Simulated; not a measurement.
# Run report: CCl$_{2}$I (charge +1), single-point calculation

System: CCl$_{2}$I, charge +1.
Method: RKS PBE0-D4/def2-TZVPP.

The geometry comes from this level: PBE0-D4/def2-TZVP.

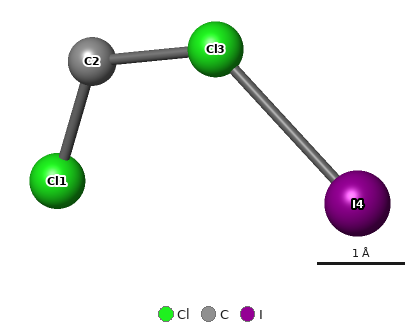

Figure 1. The input geometry (ball-and-stick view, seen at a tilt; atoms are numbered from 1 in the order of the input). Bond lengths as drawn: Cl–I 2.44 Å and C–Cl 1.61 to 1.67 Å.

Input file
```yaml
crystal:
  periodic: [false, false, false]
  atoms:
    - {symbol: Cl, position_ang: [1.111260, 0.226632, 1.259586]}
    - {symbol: C, position_ang: [0.016311, -0.022749, 0.108093]}
    - {symbol: Cl, position_ang: [-0.019835, -1.455017, -0.750169]}
    - {symbol: I, position_ang: [1.509307, -3.325705, -0.420236]}
basis:
  gaussian: {orbitals: def2-TZVPP}
total_charge: 1
hamiltonian: {xc: pbe0, dispersion: d4}
output: {orbitals: {seedname: orbitals}}
```

Run as:
```bash
dft run in.yaml --threads 2 --pin off --events-out ev --progress --plain --max-ram 4352MiB
```

What the program printed
```
Functional definition: PBE0
  name "PBE0"
  cite "Adamo & Barone, J. Chem. Phys. 110, 6158 (1999) doi:10.1063/1.478522"
  cite "Perdew, Burke & Ernzerhof, Phys. Rev. Lett. 77, 3865 (1996) doi:10.1103/PhysRevLett.77.3865"
  parent pbe
  parameter a = 0.25
  parameter kappa = 0.804
  parameter beta = 0.06672455060314922
  exchange = (1 - a)*pbe_x(kappa = kappa, mu = beta*pi^2/3) + a*exact_x
  correlation = pbe_c(beta = beta)
1248 factors; their error is unknown
mean field evaluation 1: about -34157.1632 eV, gradient 4.6e1 eV
mean field evaluation 2: about -34122.1760 eV, gradient 1.0e2 eV
mean field evaluation 4: about -34162.4968 eV, gradient 8.3e0 eV
mean field evaluation 8: about -34162.6246 eV, gradient 7.2e-2 eV
mean field evaluation 16: about -34162.9727 eV, gradient 3.9e-4 eV
mean field -34162.97266078 eV, -1255.4660887892 hartree, gradient 4.5e-5 eV, S^2 0.000000; 0 other end points of the search recorded, 0 dependent functions left out
reference -34162.97268591 eV, -1255.4660897127 hartree; 32, 32 occupied and 133, 133 virtual orbitals, 1248 factors
Total energy: -34163.09487568 eV, -1255.4705801038 hartree
```

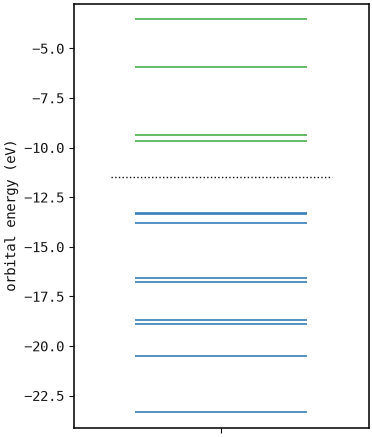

Figure 2. Orbital energies near the frontier; the dotted line parts filled from empty levels, and levels within 0.02 eV of each other stand side by side. Highest filled −13.29 eV, lowest empty −9.67 eV, 3.62 eV apart.

Summary

| quantity | value |
| --- | --- |
| outcome | converged |
| total energy | −34163.0949 eV |
| mean-field energy | −34162.9727 eV |
| dispersion energy | −0.1222 eV |
| SCF solution under orbital rotations | stable |
| HOMO | −13.29 eV |
| LUMO | −9.67 eV |
| hardware | 2 threads of AMD EPYC, 11 GiB of memory available, shared host |
| wall time | 3.9 s (CPU time 7.4 s) |
| peak memory | 0.42 GiB |
